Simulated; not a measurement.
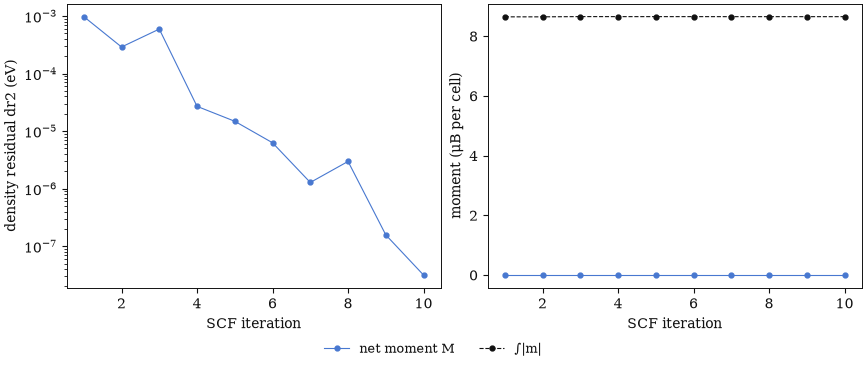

The plot shows the SCF iterations of a calculation: density residual dr2, magnetic moments. The run starts from the density of an earlier run. dr2 is the charge part; the magnetisation has a residual of its own.

The run: YbMn2Sb2 (P-3m1, 5 atoms in the cell), by the program, DFT PBEsol+U, scalar-relativistic, plane waves, PAW; cutoff 420 eV, 6×6×4 k-mesh, Gaussian smearing of 0.05 eV, collinear spins, U = 7 eV on Yb f.

Question: How did this run end?

Answer: Converged, in 10 iterations. The residual falls unevenly and jumps up by a factor of two or more twice on the way down.

Question: What is the residual at the start and at the end?

Answer: It starts near 10⁻³ and ends near 3 × 10⁻⁸ eV.

Question: What happens to the magnetisation?

Answer: The net moment stays at 0.00 μB per cell. ∫|m| ends at 8.7 μB, so the local moments cancel.

Time and hardware: the PBEsol+U single point behind this (5 atoms in its input) took 7.3 s on 8 threads of Intel Xeon at 2.7 GHz, with a peak memory of 0.92 GiB. The host was shared, so the time is rough. The program was a development build.
